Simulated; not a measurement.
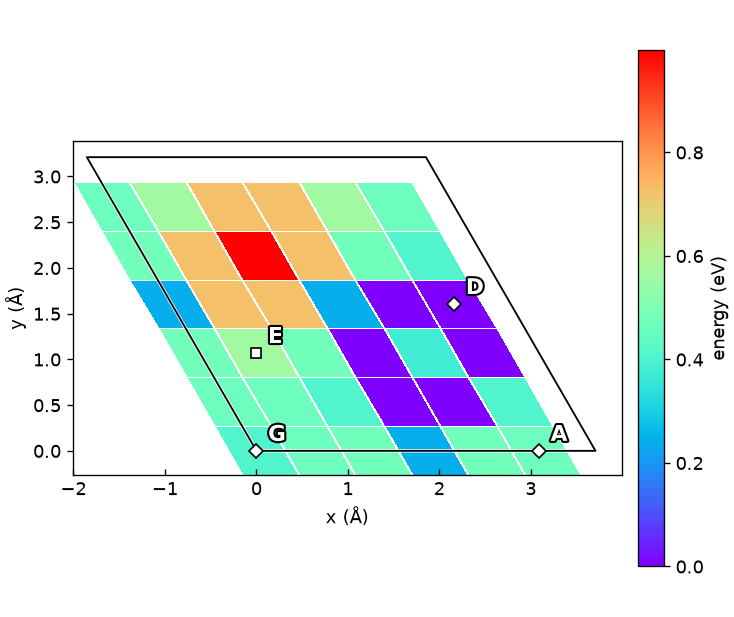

C on a two-dimensional sheet of PtSe₂ (1T type) (3 atoms of substrate and one adsorbate in a 1 × 1 cell). 
- C is moved over the surface cell; relaxed at each place: the height of the adsorbate's atoms; substrate rigid; the origin of the map has the adsorbate above Se3.
- Places are given modulo a cell vector. The map is drawn in real space over the plane of the surface.
- The scan uses a 6 × 6 grid; 10 points were computed and 26 follow by symmetry.
- All energies are given in eV relative to the lowest grid point.
- Energies and slopes of some neighbouring points disagree (a jump in structure or state, or too coarse a mesh). At some places the adsorbate sinks to or below the level of the top layer. The magnetic moment jumps between some neighbouring points. With one adsorbate in each 1 × 1 cell, its nearest image is 3.7 Å away, so neighbouring adsorbates interact.
- Method: DFT PBE+D3(BJ), scalar-relativistic, plane waves, PAW. Settings: cutoff 420 eV, k-mesh 9×9×1, gaussian smearing 0.05 eV, spin-polarised.

In the figure: one coloured cell a grid point, the outline of one cell of the plane, lettered points.

### Is D the lowest point of the computed grid?

Yes. D, at (5/6, 3/6) of the cell vectors [nearest 1 Se at 1.83 Å], has the lowest energy of the grid.

### Rank the lettered points by energy, lowest first.

D (0.00 eV), G (0.41 eV), A (0.46 eV), E (0.56 eV).

PAW datasets: the set soft_1.

The run behind this (4 atoms in its input) took 45 min (wall time) on one thread of Arm Neoverse V1. Launch command: `dft run input.yaml --threads 1 --pin off --max-ram 3072MiB --backend cpu --events-out ev --progress --plain --runs-dir out`. The host was shared with other jobs. The program was a development build.
